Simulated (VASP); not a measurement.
# Electron bands of FeB₄ by spin

FeB₄ (space group Pnnm, No. 58); a = 4.512 Å, b = 5.254 Å and c = 3.002 Å. Calculated in VASP with the r²SCAN functional (6 × 5 × 9 k-points). The cell of 10 atoms carries a moment of 0.32 μB. Zero is the Fermi level, the same for both spins.

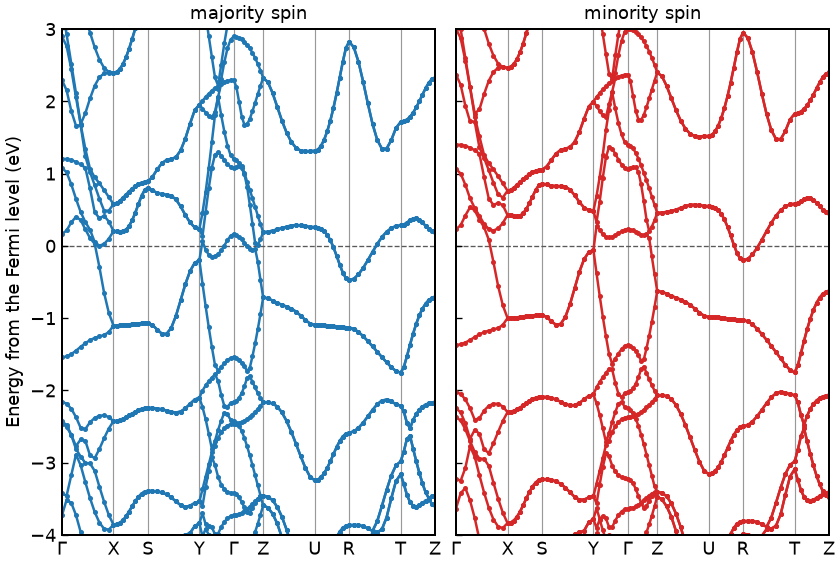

Three majority bands cross the Fermi level. Three minority bands cross the Fermi level. The bands are those of this one magnetic state; whether another order of the moments lies lower isn't tested here.

Run time: 3.7 min on 8 MPI ranks of Intel Xeon 6975P-C (Granite Rapids), shared host (VASP, SCF and bands, r2SCAN, spin-polarised, FeB4, 10 atoms, k-mesh 6×5×9, cutoff 420 eV).
